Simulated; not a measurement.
# From density of states to photoemission: TiSi₂

Zhiqinite (TiSi₂) in the orthorhombic space group Fddd, a = 4.773 Å, b = 8.236 Å and c = 8.523 Å. Calculated with the RPBE functional (a plane-wave cutoff of 420 eV and 10 × 10 × 10 k-points); the density of states was taken on 16 × 16 × 16 k-points. Each shell's density of states is weighted with its atomic cross section and broadened (Gaussian of 0.45 eV, Lorentzian of 0.05 eV growing by 0.03 eV per eV of depth).

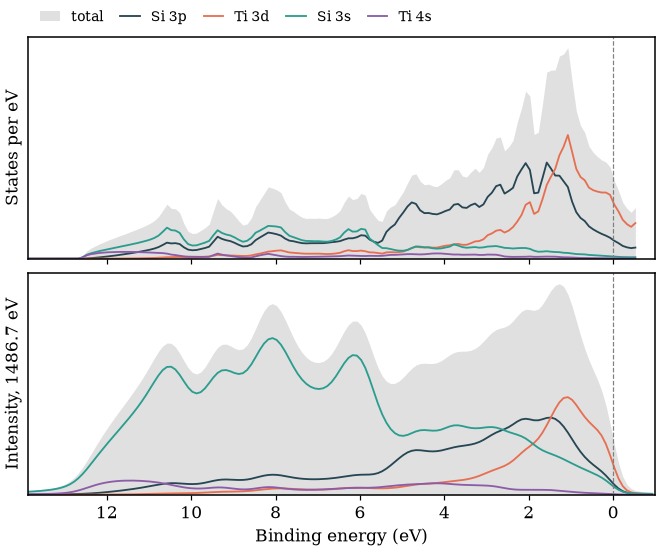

Of the filled states in the plot 21 % are Si 3s, but they give 59 % of the intensity that these states yield at 1486.7 eV, since their cross section per electron is the larger one. In the plot the spectrum peaks at 1.3 eV (a mix, Ti 3d first with 44 %), 6.1 eV (Si 3s, 80 %), 8.1 eV (Si 3s, 82 %), 9.2 eV (Si 3s, 83 %) and 10.6 eV (Si 3s, 84 %).

The levels are Kohn–Sham ones, so measured peaks can lie elsewhere, and satellites and background are missing.

The run (SCF, bands and DOS, RPBE, TiSi2, 6 atoms, k-mesh 10×10×10, cutoff 420 eV, dense mesh 16×16×16) took 47 s on 2 threads of Arm Neoverse V2, shared host.
